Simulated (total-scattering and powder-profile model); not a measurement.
# What X-rays and neutrons weigh differently in Sr₂GeN₂

Sr₂GeN₂, orthorhombic, space group Cmce (No. 64); a = 5.423 Å, b = 11.374 Å and c = 12.207 Å (computed by DFT). Both functions were computed from this structure, cut at Q = 30 Å⁻¹.

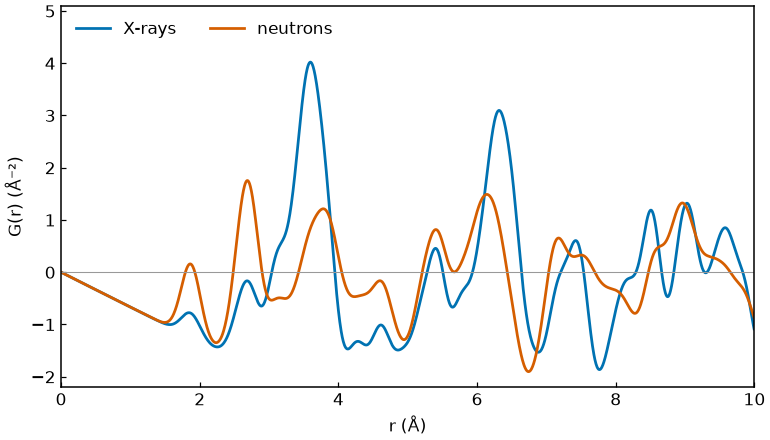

Every pair of atoms contributes at the same distance to both curves, but not with the same weight, since it counts by the product of what both atoms scatter. Sr–Sr pairs, nearest at 3.58 Å, have a weight of 2.43 with X-rays and 0.73 with neutrons (1 would be a pair of average scatterers). X-rays weigh atoms by their electrons (Sr 38, Ge 32 and N 7), neutrons by nuclear scattering lengths (Sr 7.0 fm, Ge 8.2 fm and N 9.4 fm). The structure is taken as given: this run doesn't tell whether it is the form that the compound takes at room conditions.
